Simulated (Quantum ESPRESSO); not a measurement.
# Energy of InAs along an even scaling of the cell

System: InAs (F-43m, 2 atoms in the cell).
Method: Kohn-Sham DFT of a periodic cell, PBE with rVV10, PseudoDojo 0.4.1 SR PBE standard, no spin polarisation (Quantum ESPRESSO 7.5).

The 7 runs differ only in the geometry, by an even scaling of the cell at fixed fractional positions. The structure derives from an entry of the Crystallography Open Database.

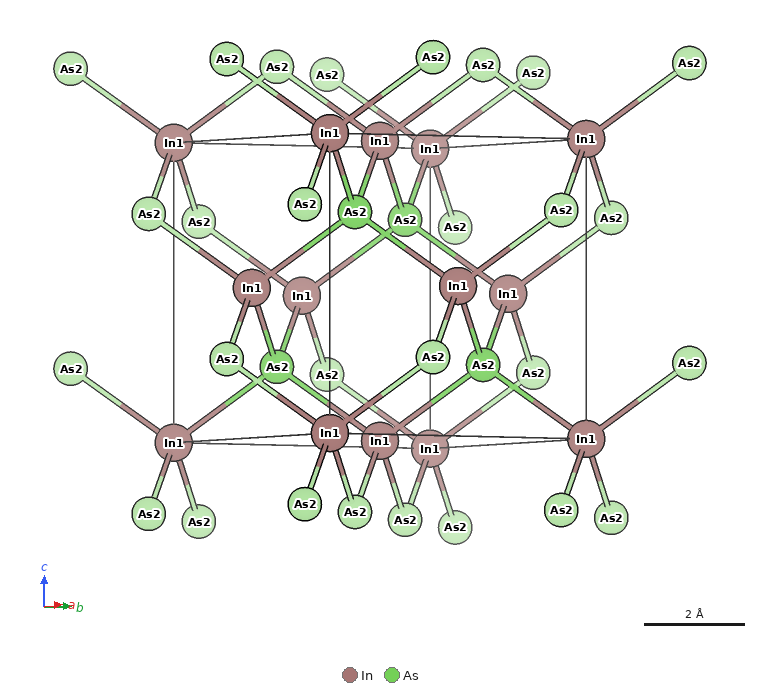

Figure 1. The structure of run 4 (ball-and-stick view of the cell 4 times as large as that of the calculation, set on its symmetry axes, seen at an oblique angle; neighbours outside the cell are drawn fainter; atoms are numbered from 1 in the order of the input).

**Input of run 4**
```
&CONTROL
  calculation = 'scf'
  prefix = 'pwscf'
  outdir = './tmp'
  pseudo_dir = './pseudo'
  tprnfor = .true.
  tstress = .true.
  disk_io = 'nowf'
/
&SYSTEM
  ibrav = 0
  nat = 2
  ntyp = 2
  ecutwfc = 84
  nbnd = 21
  input_dft = 'sla+pw+pbx+pbc+vv10'
  occupations = 'smearing'
  smearing = 'fd'
  degauss = 0.00367493
/
&ELECTRONS
  conv_thr = 4d-10
  electron_maxstep = 120
  mixing_beta = 0.5
/
ATOMIC_SPECIES
In   114.8180 In.upf
As    74.9216 As.upf
CELL_PARAMETERS angstrom
   0.0000000000    3.0180000000    3.0180000000
   3.0180000000    0.0000000000    3.0180000000
   3.0180000000    3.0180000000    0.0000000000
ATOMIC_POSITIONS crystal
In     0.0000000000    0.0000000000    0.0000000000
As     0.7500000000    0.7500000000    0.7500000000
K_POINTS automatic
8 8 8 0 0 0
```

Command:
```bash
OMP_NUM_THREADS=1 pw.x -in pw.in > pw.out
```

Run 6 differs from it as follows:
```diff
-   0.0000000000    3.0180000000    3.0180000000
-   3.0180000000    0.0000000000    3.0180000000
-   3.0180000000    3.0180000000    0.0000000000
+   0.0000000000    3.0577150807    3.0577150807
+   3.0577150807    0.0000000000    3.0577150807
+   3.0577150807    3.0577150807    0.0000000000
```

**Results, with one run withheld**

```tsv
run	volume per atom (Å³)	free energy per atom, from the lowest run given (meV)	pressure (GPa)
1	25.840	56.30	7.18
2	26.389	34.66	5.46
3	26.939	18.62	3.91
4	27.489	7.62	2.52
5	28.039	1.16	1.27
6	28.588	?	?
7	29.138	0.00	−0.86
```

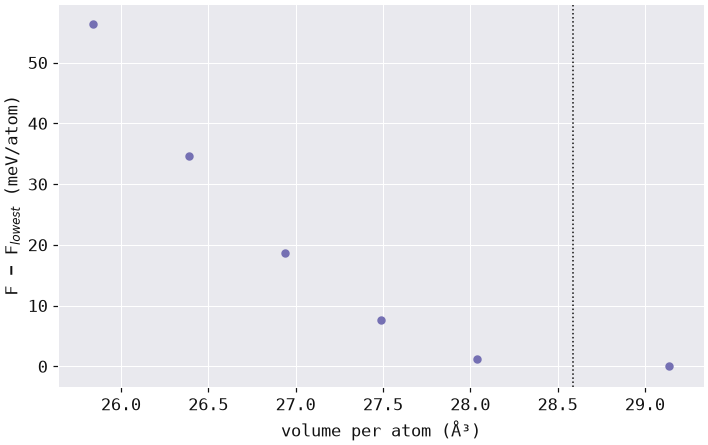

Figure 2. Free energy per atom of the runs given; the dotted line marks run 6.

Estimate the energy of run 6 from the others.

A cubic polynomial in V^(−2/3) (the Birch–Murnaghan form), fitted to the 6 runs given, misses them by under 0.01 meV per atom. With x = V^(−2/3) − 0.11038 Å⁻², it reads F = 11.455 + 7074 x + 9.927e+05 x² + 2.808e+06 x³ (meV per atom). At run 6 it gives −1.24 meV per atom, and the run itself gives −1.24. The slope of the fit gives a pressure −dF/dV of 0.15 GPa there, and the run prints 0.15 GPa. The fit has its minimum at 28.667 Å³ per atom, where V d²F/dV² gives 54.5 GPa: the bulk modulus at this level, since symmetry fixes the shape and the positions.

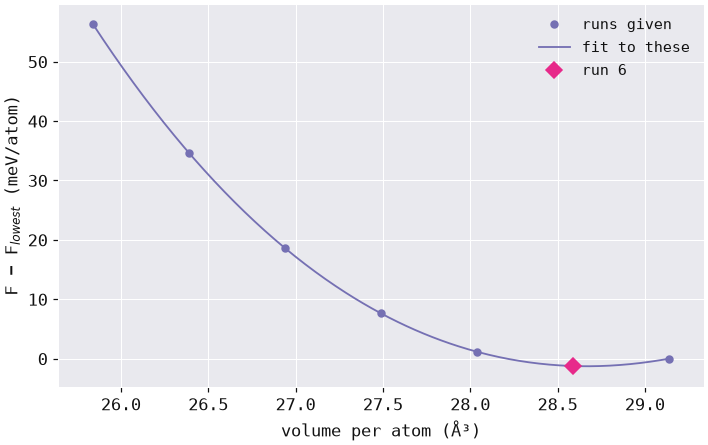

Figure 3. The fit and the withheld run.

**Some lines of the output (run 6)**
```
[...]
     unit-cell volume          =     385.8492 (a.u.)^3
     number of k points=    29  Fermi-Dirac smearing, width (Ry)=  0.0037
     total energy              =    -344.77861019 Ry
     total energy              =    -344.79091557 Ry
     total energy              =    -344.79124150 Ry
     total energy              =    -344.79129020 Ry
     total energy              =    -344.79129672 Ry
     total energy              =    -344.79129698 Ry
     total energy              =    -344.79129699 Ry
     the Fermi energy is     7.6454 ev
!    total energy              =    -344.79129699 Ry
     The total energy is F=E-TS. E is the sum of the following terms:
     Computing stress (Cartesian axis) and pressure
          total   stress  (Ry/bohr**3)                   (kbar)     P=        1.46
```

Notes: Further notes kept with the run: rVV10 parameter b fitted to another functional. Points of doubt noted for this run: rvv10 parameter b fitted to another functional.

Run times: 7 timed runs behind this (inputs of 2 atoms) needed 19 to 20 s of wall time each (median 20 s), on one thread of AMD EPYC 9B45 (Zen 5). The hosts were shared with other jobs.
